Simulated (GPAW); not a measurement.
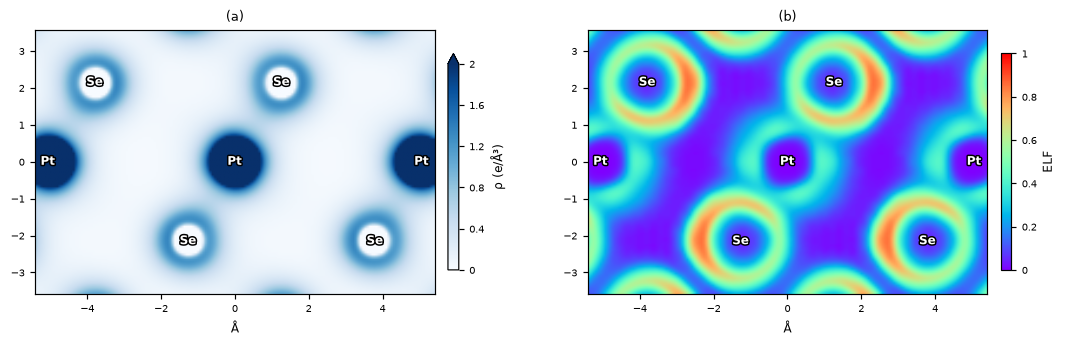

Figure 1: PtSe2. (a) valence electron density; (b) ELF on the (110) plane of the conventional cell.

Space group P-3m1; not relaxed (largest force 0.7 eV/Å).

Theory: GPAW, Kohn-Sham DFT of a periodic cell, vdW-DF-cx, GPAW PAW data sets (gpaw-data 1.2.1).

Core electrons are frozen (PAW), and the valence fields are smoothed inside the atomic spheres.

Interpret the plot.

Answer. The section cuts through Pt and Se sites.
Pt–Se (2.49 Å): the density is about 0.59 e/Å³ at the midpoint; the ELF is about 0.50 at the midpoint.
Between the atoms the lowest density in this plane is 0.02 e/Å³.

Time and hardware: a run of the GPAW calculation behind this (3 atoms in its input) took 19 s of wall time on one thread of Intel Xeon Platinum 8259CL (Skylake/Cascade Lake). The host was shared with other jobs.
